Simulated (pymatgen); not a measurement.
# X-ray and neutron powder patterns of KNi₂S₂

KNi₂S₂, tetragonal, space group I4/mmm (No. 139), a = 3.791 Å and c = 12.829 Å. The two patterns below are simulations from the same structure, for Cu Kα radiation (1.5418 Å) and neutrons of 1.909 Å (without magnetic scattering). The axis Q = 4π sin θ/λ doesn’t depend on the wavelength, so lines of the same planes stand at the same place.

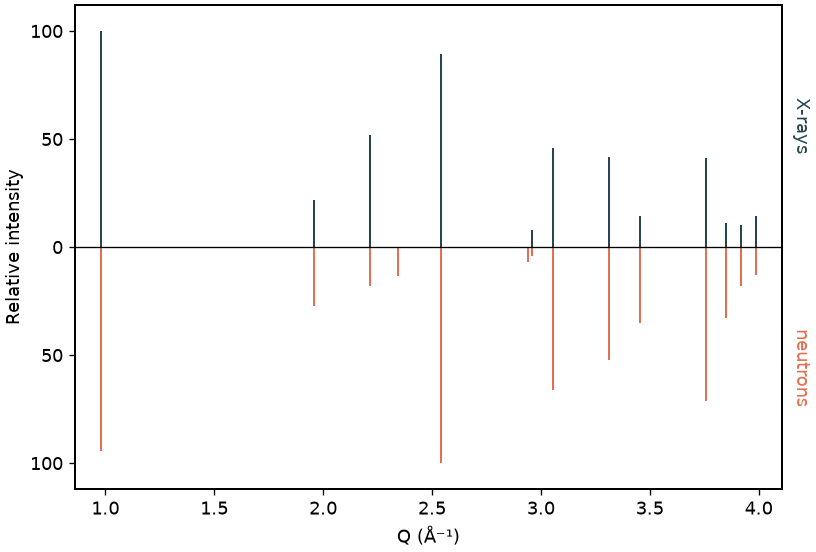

In the range that both cover, (002) (d = 6.415 Å) is the strongest line with X-rays and (112) (d = 2.473 Å) with neutrons. (116) goes from 41 % with X-rays to 71 % with neutrons. (103) goes from 52 % with X-rays to 18 % with neutrons. X-rays scatter from electrons, so Ni with 28 of them outweighs S with 16, and the atoms' scattering falls off towards high Q. Neutrons scatter from nuclei, without such a fall-off, and with scattering lengths that have nothing to do with the number of electrons: 10.3 fm for Ni, 3.7 fm for K and 2.8 fm for S. Both patterns are scaled to their strongest line in the range shown; lines under about 2 % are missing.

What the underlying runs cost (pymatgen, KNi2S2), all on 1 thread of Arm Neoverse V1, shared host:

| run | wall time |
| --- | --- |
| X-ray powder pattern | 1.4 s |
| neutron powder pattern | 1.4 s |
